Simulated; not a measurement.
GdPd3: geometry relaxation (part 1 of 2)

GdPd3 (P4/mmm, 8 atoms in the cell), computed with DFT PBE, scalar-relativistic, plane waves, PAW, spin-polarised.

The structure derives from an entry of the Crystallography Open Database. Figures and captions count atoms from 1; the log counts them from 0 in places.

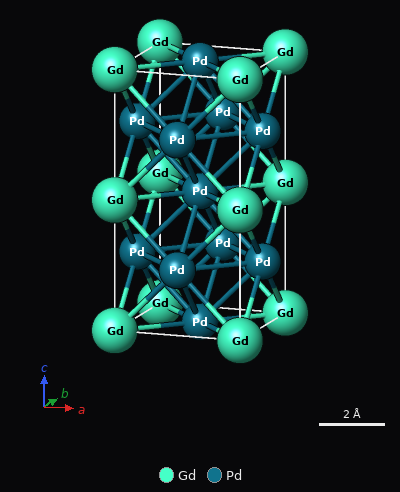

The structure as given in the input (ball-and-stick view of the cell of the calculation, seen slightly off an axis). Near neighbours in the crystal (not all of them lie inside the picture): Gd has 12 Pd at 2.91 to 2.92 Å; Pd has 4 Gd at 2.91 to 2.92 Å and 8 Pd at 2.91 to 2.92 Å.

Summary:

```tsv
quantity	value
outcome	converged
space group (tolerance 0.01 Å)	P4/mmm (123)
electrons treated	144
free energy	−60508.2641 eV
Fermi energy	18.188 eV
gap on the k-point mesh	none (metallic)
net moment of the cell	0.00 μB
integrated absolute moment	14.13 μB
pressure	2.62 GPa
final volume	139.90 Å³
largest force (length of the vector) at the end	under 0.001 eV/Å
final cell	a = 4.115 Å, b = 4.115 Å, c = 8.260 Å, α = 90.00°, β = 90.00°, γ = 90.00°
hardware	4 threads of Arm Neoverse N1, 54 GiB of memory available, shared host
wall time	3.2 min (CPU time 12 min)
peak memory	1.7 GiB
```

The input:
```yaml
crystal:
  lattice:
    - [4.1153583025, 0.0, 0.0]
    - [0.0, 4.1153583025, 0.0]
    - [0.0, 0.0, 8.2603710052]
  atoms:
    - { symbol: Gd, position: [0.0, 0.0, 0.0], spin: 7.63 }
    - { symbol: Pd, position: [0.0, 0.5, 0.249999998] }
    - { symbol: Pd, position: [0.5, 0.0, 0.249999998] }
    - { symbol: Pd, position: [0.5, 0.5, 0.0] }
    - { symbol: Gd, position: [0.0, 0.0, 0.5], spin: -7.63 }
    - { symbol: Pd, position: [0.0, 0.5, 0.750000002] }
    - { symbol: Pd, position: [0.5, 0.0, 0.750000002] }
    - { symbol: Pd, position: [0.5, 0.5, 0.5] }
basis:
  ecutwfc: 420
  ecutrho_ratio: 4
kpoints:
  mp_grid: { grid: [10, 10, 6] }
hamiltonian:
  xc: pbe
scf:
  occupations: { method: gaussian, width: 0.05 }
output:
  forces: true
  stress: true
  eigenvalues: true
  populations: true
magnetization:
  spin_polarized: true
relax:
  f_tol: 0.01
  max_steps: 40
  cell: { stress_tol: 0.1, fix: [volume] }
```

Launched with:
```bash
dft run input.yaml --threads 4 --pin off --max-ram 10240MiB --backend cpu --events-out ev --progress --plain --runs-dir out
```

What the program printed:
```
Gd: projections on atomic orbitals take those of the free atom [Kr 4d10] 4f7 5s2 5p6 5d1 6s2, of charge +0.00 (hamiltonian.pseudopotentials.projection_atoms); the dataset's partial waves leave at most 2.5e-4 of an orbital's norm unspanned inside its sphere
Engine: dft, aarch64-unknown-linux-gnu
Pseudopotentials: kind: paw
Pseudopotential: Gd, paw, valence charge 18, recommended cutoff 420 eV (normal), Gd.paw
Pseudopotential: Pd, paw, valence charge 18, recommended cutoff 420 eV (normal), Pd.paw
Functional definition: PBE
  parameter kappa = 0.804
  parameter beta = 0.06672455060314922
  exchange = pbe_x(kappa = kappa, mu = beta*pi^2/3)
  correlation = pbe_c(beta = beta)
Crystal: 8 atoms, lattice volume = 139.899 Å³
Basis set: ecut = 420 eV, 2763 PW (Γ), exchange–correlation on 60×60×120 points (8 copies of the dense FFT grid, shifted against one another)
Bands: 96, of which v1, the nominal top of the filled ones, is band 72 counted from 1 (71 counted from 0)
Symmetry: 16 space group operations
Space group: P4/mmm (ITA 123), of the structure as read, at distance tolerance 5.2e-5 Å
Magnetic group: BNS 123.348 (UNI 1008), of the structure as read, at distance tolerance 5.2e-5 Å
k-points: 84 of 600
Non-local potential: Gd, projectors of the file, l = 0: 3, l = 1: 2, l = 2: 2, l = 3: 3
Non-local potential: Pd, projectors of the file, l = 0: 2, l = 1: 2, l = 2: 2, l = 3: 1
PAW form: soft (Blöchl's): semilocal exchange-correlation on the pseudo side does not see the compensation charge
PAW one-centre angular grid: Gd, 590 points (default); XC on 64 Gauss nodes
PAW one-centre angular grid: Pd, 590 points (default); XC on 64 Gauss nodes
Initial density: superposition of atomic densities (chi_scale 0.1, normalization cell, long waves kept (reshape's long-wave potential 0.00 eV rms))
Starting moments: Σ|m| = 15.26 μB on 2 of 8 sites
Starting magnetic order: antiferromagnet; a translation exchanges its spin sublattices: spin-degenerate at every k-point
Initial wavefunctions: pseudopotential atomic-orbital guess
Functional: x = pbe(κ = 0.804, μ = 0.2195149727645171), c = pbe(β = 0.06672455060314922)
WARN: the translation (0, 0, 0.5) carries every atom to within crystal.symmetry.tolerance of an atom of its element with the starting moment reversed, but both spin channels are solved: site 1 translated lies 4.00e-9 (fractional; 3.30e-8 Å) from site 5 (counted from 0 in this solve's list of atoms, which can differ from the deck's where the deck declares a space group, asks for a supercell or sets defects), and one channel is solved only where every such distance is under 5.68e-14 (fractional). A two-channel solve makes about twice the Hamiltonian applications of a one-channel solve. Where the deck types every atom, coordinates typed digit for digit as the partner's plus the translation, between 0 and 1 (0.2553 and 0.7553), lie under that distance; relaxed ones, or ones converted from Cartesian, may not. crystal.symmetry.spin_inversion_symmetry: false solves both channels without this notice (see the input reference for what else it changes)
SCF iter   1: F=—  HF=-60542.391705 eV  |F-HF|=—  |Δ(HF+E_count)|=         —  Δρ=1.70e-1 (↑1.70e-1 ↓1.70e-1)  dr2=2.74e2  dr2_m=2.43e-2  M=0.000 μB ∫|m|=14.267 μB  β_m=0.30  ethr=3.10e-3  ⟨swp⟩=5.3  Hψ=54542  notcnv=0  defer=755
Mixer restart at iter 1: flushing history
preconditioner: auto → Kerker (q_TF=auto, 2.741 Å⁻¹)  [metal: Δε(μ)=0.003 eV  Ē_g=8.406 eV  σ=0.050 eV  W_gap=0.03  n_scr=46 (ndim 8)  ℏωp=30.1 eV  f_vac=0.000  D(μ)=8.70/eV (n_scr^D=76)]
spin=Collinear: Kerker preconditioning applied to the charge; magnetization (m = ρ↑ − ρ↓) channel mixes plain (no charge-response kernel on spin).
SCF iter   2: F=—  HF=-60510.384532 eV  |F-HF|=—  |Δ(HF+E_count)|=    3.20e1  Δρ=4.45e-2 (↑4.45e-2 ↓4.45e-2)  dr2=1.90e1  dr2_m=7.08e-2  M=-0.000 μB ∫|m|=13.970 μB  β_m=0.34  ethr=3.10e-3  ⟨swp⟩=3.5  Hψ=34002  notcnv=0  defer=2564
SCF iter   3: F=—  HF=-60507.613680 eV  |F-HF|=—  |Δ(HF+E_count)|=    2.77e0  Δρ=1.91e-2 (↑1.91e-2 ↓1.91e-2)  dr2=1.61e0  dr2_m=1.03e-1  M=0.000 μB ∫|m|=13.911 μB  β_m=0.45  ethr=3.10e-3  ⟨swp⟩=3.0  Hψ=27652  notcnv=0  defer=2506
SCF iter   4: F=—  HF=-60507.714499 eV  |F-HF|=—  |Δ(HF+E_count)|=   1.01e-1  Δρ=1.11e-2 (↑1.11e-2 ↓1.11e-2)  dr2=3.11e-1  dr2_m=6.32e-2  M=0.000 μB ∫|m|=13.950 μB  β_m=0.65  ethr=1.12e-3  ⟨swp⟩=3.4  Hψ=24415  notcnv=0  defer=2336
SCF iter   5: F=—  HF=-60508.201271 eV  |F-HF|=—  |Δ(HF+E_count)|=   4.87e-1  Δρ=5.45e-3 (↑5.45e-3 ↓5.45e-3)  dr2=1.22e-1  dr2_m=1.62e-2  M=-0.000 μB ∫|m|=14.053 μB  β_m=0.82  ethr=2.16e-4  ⟨swp⟩=3.1  Hψ=30310  notcnv=0  defer=2336
SCF iter   6: F=—  HF=-60508.265876 eV  |F-HF|=—  |Δ(HF+E_count)|=   6.46e-2  Δρ=1.59e-3 (↑1.59e-3 ↓1.59e-3)  dr2=1.91e-2  dr2_m=3.84e-5  M=-0.000 μB ∫|m|=14.134 μB  β_m=0.81  ethr=8.46e-5  ⟨swp⟩=2.3  Hψ=26196  notcnv=0  defer=2328
SCF iter   7: F=—  HF=-60508.265107 eV  |F-HF|=—  |Δ(HF+E_count)|=   7.69e-4  Δρ=7.45e-4 (↑7.45e-4 ↓7.45e-4)  dr2=5.40e-3  dr2_m=2.09e-5  M=-0.000 μB ∫|m|=14.128 μB  β_m=0.81  ethr=1.33e-5  ⟨swp⟩=2.1  Hψ=28403  notcnv=0  defer=2292
SCF iter   8: F=—  HF=-60508.264476 eV  |F-HF|=—  |Δ(HF+E_count)|=   6.31e-4  Δρ=4.40e-4 (↑4.40e-4 ↓4.40e-4)  dr2=1.69e-3  dr2_m=1.42e-5  M=-0.000 μB ∫|m|=14.125 μB  β_m=0.78  ethr=3.75e-6  ⟨swp⟩=2.0  Hψ=26051  notcnv=0  defer=2292
SCF iter   9: F=—  HF=-60508.264151 eV  |F-HF|=—  |Δ(HF+E_count)|=   3.25e-4  Δρ=1.65e-4 (↑1.65e-4 ↓1.65e-4)  dr2=1.30e-4  dr2_m=1.71e-6  M=-0.000 μB ∫|m|=14.124 μB  β_m=0.89  ethr=1.17e-6  ⟨swp⟩=2.1  Hψ=25968  notcnv=0  defer=2296
SCF iter  10: F=—  HF=-60508.264111 eV  |F-HF|=—  |Δ(HF+E_count)|=   3.91e-5  Δρ=2.95e-5 (↑2.95e-5 ↓2.95e-5)  dr2=6.04e-6  dr2_m=4.31e-8  M=-0.000 μB ∫|m|=14.124 μB  β_m=0.94  ethr=9.06e-8  ⟨swp⟩=2.2  Hψ=25822  notcnv=0  defer=2296
SCF iter  11: F=—  HF=-60508.264106 eV  |F-HF|=—  |Δ(HF+E_count)|=   5.24e-6  Δρ=9.78e-6 (↑9.78e-6 ↓9.77e-6)  dr2=5.39e-7  dr2_m=1.78e-9  M=-0.000 μB ∫|m|=14.124 μB  β_m=0.92  ethr=4.19e-9  ⟨swp⟩=2.0  Hψ=23606  notcnv=0  defer=2296
SCF iter  12: F=—  HF=-60508.264106 eV  |F-HF|=—  |Δ(HF+E_count)|=   2.22e-7  Δρ=4.92e-6 (↑4.75e-6 ↓4.92e-6)  dr2=1.11e-7  dr2_m=1.22e-8  M=-0.000 μB ∫|m|=14.124 μB  β_m=0.96  ethr=3.75e-10  ⟨swp⟩=2.0  Hψ=23547  notcnv=0  defer=2296
SCF iter  13: F=-60508.264106 eV  HF=-60508.264106 eV  |F-HF|=5.14e-9  |Δ(HF+E_count)|=   1.87e-9  Δρ=9.57e-7 (↑8.60e-7 ↓9.57e-7)  dr2=4.76e-9  dr2_m=7.08e-11  M=0.000 μB ∫|m|=14.124 μB  ethr=6.94e-11  ⟨swp⟩=11.6  Hψ=72233  notcnv=0
SCF 1 converged in 13 iterations: F = -60508.264106 eV  dr2 = 4.76e-9
  greatest PAW one-centre occupation: 0.999 electrons in one spin orbital (limit 2), on the Gd atom at site 4 (counted from 0), in its partial waves of l = 0
relax step   1: F+E_penalty+E_count = -60508.26410595 eV  Δ(F+E_penalty+E_count) = +0.000e0 eV  max|allowed force component| = 5.486e-6 eV/Å  Δτ_max = 0.0000 Å  P = +2.621 GPa  Ω = 139.899 Å³  fix = [volume]  reactions: volume +2.621 GPa  (13 SCF iters, dr2 threshold 1.00e-7 eV, accepted)
Initial density: handed on by an earlier stage of this run
Starting moments: Σ|m| = 15.26 μB on 2 of 8 sites; this step starts from the density that it was given
Initial wavefunctions: pseudopotential atomic-orbital guess (no wavefunctions were taken with the density)
the translation (0, 0, 0.5) carries every atom to within crystal.symmetry.tolerance of an atom of its element with the starting moment reversed, but both spin channels are solved: site 1 translated lies 4.00e-9 (fractional; 3.30e-8 Å) from site 5 (counted from 0 in this solve's list of atoms, which can differ from the deck's where the deck declares a space group, asks for a supercell or sets defects), and one channel is solved only where every such distance is under 5.68e-14 (fractional). A two-channel solve makes about twice the Hamiltonian applications of a one-channel solve. Where the deck types every atom, coordinates typed digit for digit as the partner's plus the translation, between 0 and 1 (0.2553 and 0.7553), lie under that distance; relaxed ones, or ones converted from Cartesian, may not. crystal.symmetry.spin_inversion_symmetry: false solves both channels without this notice (see the input reference for what else it changes)
iter 1 solved again at ethr=4.14e-9 eV; its pass at ethr=3.10e-3 eV (dr2=5.97e-6 eV) is discarded
SCF iter   1: F=—  HF=-60508.264106 eV  |F-HF|=—  |Δ(HF+E_count)|=         —  Δρ=8.27e-7 (↑8.27e-7 ↓7.82e-7)  dr2=4.17e-9  dr2_m=3.20e-11  M=-0.000 μB ∫|m|=14.124 μB  β_m=0.65  ethr=4.14e-9  ⟨swp⟩=4.3  Hψ=116821  notcnv=0
preconditioner: auto → Kerker (q_TF=auto, 2.741 Å⁻¹)  [metal: Δε(μ)=0.014 eV  Ē_g=8.956 eV  σ=0.050 eV  W_gap=0.15  n_scr=46 (ndim 8)  ℏωp=30.1 eV  f_vac=0.000  D(μ)=3.29/eV (n_scr^D=16)]
spin=Collinear: Kerker preconditioning applied to the charge; magnetization (m = ρ↑ − ρ↓) channel mixes plain (no charge-response kernel on spin).
SCF iter   2: F=—  HF=-60508.264106 eV  |F-HF|=—  |Δ(HF+E_count)|=   2.28e-7  Δρ=5.40e-7 (↑5.40e-7 ↓4.17e-7)  dr2=2.17e-9  dr2_m=3.79e-11  M=0.000 μB ∫|m|=14.124 μB  β_m=0.42  ethr=2.89e-12  ⟨swp⟩=3.0  Hψ=33014  notcnv=0
SCF iter   3: F=—  HF=-60508.264106 eV  |F-HF|=—  |Δ(HF+E_count)|=  3.78e-10  Δρ=3.52e-7 (↑3.52e-7 ↓3.52e-7)  dr2=1.26e-9  dr2_m=9.35e-12  M=-0.000 μB ∫|m|=14.124 μB  β_m=0.71  ethr=1.51e-12  ⟨swp⟩=2.0  Hψ=18654  notcnv=0
SCF iter   4: F=-60508.264106 eV  HF=-60508.264106 eV  |F-HF|=5.09e-11  |Δ(HF+E_count)|=  1.82e-10  Δρ=9.93e-8 (↑9.93e-8 ↓9.76e-8)  dr2=8.77e-11  dr2_m=6.48e-13  M=-0.000 μB ∫|m|=14.124 μB  ethr=1.00e-12  ⟨swp⟩=3.6  Hψ=58820  notcnv=0
SCF 2 converged in 4 iterations: F = -60508.264106 eV  dr2 = 8.77e-11
relax step   2: F+E_penalty+E_count = -60508.26410595 eV  Δ(F+E_penalty+E_count) = -3.303e-9 eV  max|allowed force component| = 2.373e-7 eV/Å  Δτ_max = 0.0000 Å  P = +2.621 GPa  Ω = 139.899 Å³  fix = [volume]  reactions: volume +2.621 GPa  stress off target by 1.17e-2 GPa on what of the cell is left free  SCF on the basis re-selected at this cell (its energy is not comparable with the rows above)  (4 SCF iters)
```

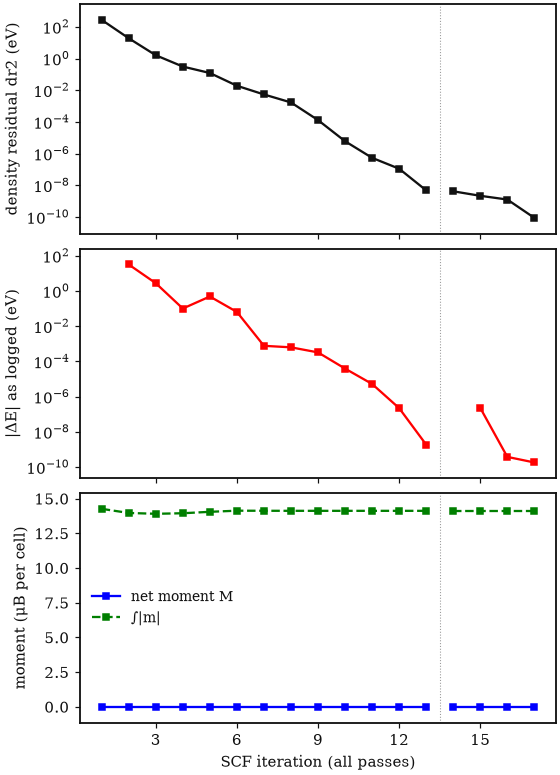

Convergence of the self-consistent field: density residual dr2, size of the energy change and magnetic moment against the SCF iteration. The dotted lines part the SCF passes of the relaxation: geometry steps, rejected trials and re-solves on a re-selected basis. The passes take 13 and 4 iterations. The net moment stays at 0.0 μB per cell.

```
basis re-selected at this cell: Δ(F+E_penalty+E_count) = -3.303e-9 eV, ΔP = +0.000 GPa vs the last step (what re-selecting the basis moved, of the pressure what is left beyond the Pulay correction that the steps carried, after the strain that the cell walked since its last selection, with what the two solves' SCF thresholds leave and, on support functions, any second-order correction that the steps lacked; it is no measure of the basis error at this ecutwfc). This SCF's stress stands 1.17e-2 GPa from its target on what of the cell is left free (relax.cell.stress_tol is 1.00e-1 GPa) and its largest allowed force component is 2.37e-7 eV/Å (relax.f_tol is 1.00e-2 eV/Å): within both
SCF converged after 4 iterations
Magnetization: -0.0000 μB (72.0000 up, 72.0000 down)
Absolute magnetization: 14.1258 μB (∫|ρ↑−ρ↓|, with the PAW one-centre terms)
Spin contamination: 7.0273 ħ² per cell (⟨S²⟩ above its minimum at these occupations)
Per-site moments (μB) at R_I (Å): [(6.931417984920167, 1.2003740771179199), (-7.58686521425183e-9, 1.2003740771179199), (-7.586864822537833e-9, 1.2003740771179199), (0.012432397995754315, 1.2003740771179199), (-6.931417970924654, 1.2003740771179199), (-7.58686524971706e-9, 1.2003740771179199), (-7.586864845029163e-9, 1.2003740771179199), (-0.012432414047400015, 1.2003740771179199)]
Free energy (F): -60508.264106 eV
Harris-Foulkes:  -60508.264106 eV  (|F-HF|=5.09e-11)
Internal energy: -60508.259997 eV  (E = F + TS)
E sigma→0 (E₀):  -60508.262052 eV
Entropy (-TS):   -0.004108 eV (-0.514 meV/atom)
```
